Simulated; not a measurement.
# Heat capacity of AgCl from its phonons

Chlorargyrite (AgCl, space group Fm3̄m, No. 225); a = 5.354 Å. The phonons behind the curve were computed with LDA by density-functional perturbation theory on 4 × 4 × 4 wavevectors.

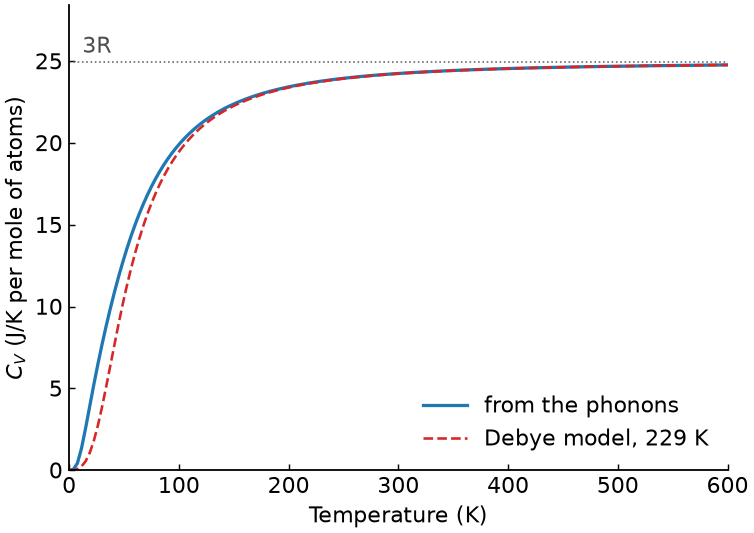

At 300 K the heat capacity is 24.2 J/K per mole of atoms, 97 % of the classical 3R = 24.9. Half of 3R is reached at 48 K and 90 % at 152 K. The highest phonon frequency is 212 cm⁻¹, which corresponds to 305 K: far below that temperature the stiffest modes are hardly excited. The dashed line is a Debye model with 229 K, taken from the second moment of the spectrum. It departs most near 30 K, where it is 3.8 J/K lower than the sum over the computed modes. The calculation is harmonic and at constant volume, so a measured heat capacity at constant pressure lies somewhat higher at high temperature.

Cost of the run (DFPT phonons, LDA, AgCl, 2 atoms, k-mesh 8×8×8, cutoff 1170.1 eV, q-mesh 4×4×4): 3 min of wall time on 4 threads of Intel Xeon 6975P-C (Granite Rapids), shared host.
